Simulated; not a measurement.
## C$_{2}$H$_{5}$Si (charge +1): single-point calculation

The run: single-point calculation of C$_{2}$H$_{5}$Si, charge +1. Method and program: RKS r2SCAN-D4/def2-TZVPP.

The geometry comes from this level: PBE0-D4/def2-TZVP.

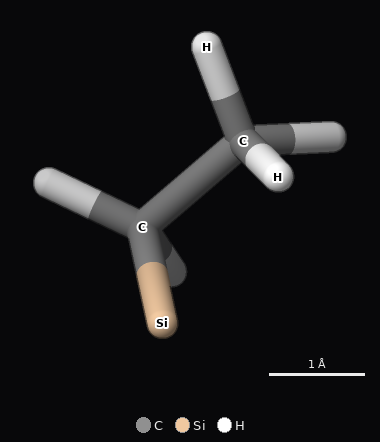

**Figure 1.** The structure (stick view, seen at a tilt).

**Input file**
```yaml
crystal:
  periodic: [false, false, false]
  atoms:
    - {symbol: C, position_ang: [-0.225561, 0.479469, -0.722004]}
    - {symbol: C, position_ang: [0.201452, -0.507501, 0.377614]}
    - {symbol: Si, position_ang: [0.020437, 1.742947, 0.566654]}
    - {symbol: H, position_ang: [-1.249631, 0.346884, -1.076987]}
    - {symbol: H, position_ang: [0.452410, 0.525737, -1.576751]}
    - {symbol: H, position_ang: [0.444553, -0.001389, 1.384723]}
    - {symbol: H, position_ang: [1.138832, -1.016902, 0.158553]}
    - {symbol: H, position_ang: [-0.589530, -1.198056, 0.666739]}
basis:
  gaussian: {orbitals: def2-TZVPP}
total_charge: 1
hamiltonian: {xc: r2scan, dispersion: d4}
```

Launch command:
```bash
dft run in.yaml --threads 2 --pin off --events-out ev --progress --plain --max-ram 4352MiB
```

**What the program printed**
```
Functional definition: r2SCAN
  name "r2SCAN"
  cite "Furness, Kaplan, Ning, Perdew & Sun, J. Phys. Chem. Lett. 11, 8208 (2020) doi:10.1021/acs.jpclett.0c02405"
  cite "Furness, Kaplan, Ning, Perdew & Sun, J. Phys. Chem. Lett. 11, 9248 (2020) doi:10.1021/acs.jpclett.0c03077"
  parent r2scan
  parameter k0 = 0.174
  parameter k1 = 0.065
  parameter a1 = 4.9479
  exchange = r2scan_x(k0 = k0, k1 = k1, a1 = a1)
  correlation = r2scan_c
943 factors; their error is unknown
mean field evaluation 1: about -10000.6145 eV, gradient 9.5e1 eV
mean field evaluation 2: about -9890.4465 eV, gradient 1.8e2 eV
mean field evaluation 4: about -10022.1477 eV, gradient 1.4e1 eV
mean field evaluation 8: about -10022.6617 eV, gradient 6.3e-2 eV
mean field evaluation 16: about -10022.6303 eV, gradient 5.9e-5 eV
mean field -10022.63030222 eV, -368.3248700237 hartree, gradient 5.9e-5 eV, S^2 0.000000; 0 other end points of the search recorded, 0 dependent functions left out
reference -10022.63031266 eV, -368.3248704075 hartree; 15, 15 occupied and 159, 159 virtual orbitals, 943 factors
Total energy: -10022.65548372 eV, -368.3257954267 hartree
```

**Summary**

- outcome: converged
- total energy: −10022.6555 eV
- mean-field energy: −10022.6303 eV
- dispersion energy: −0.0252 eV
- SCF solution under orbital rotations: stable
- hardware: 2 threads of AMD EPYC, 23 GiB of memory available, shared host
- wall time: 1.1 s (CPU time 1.9 s)
- peak memory: 0.2 GiB
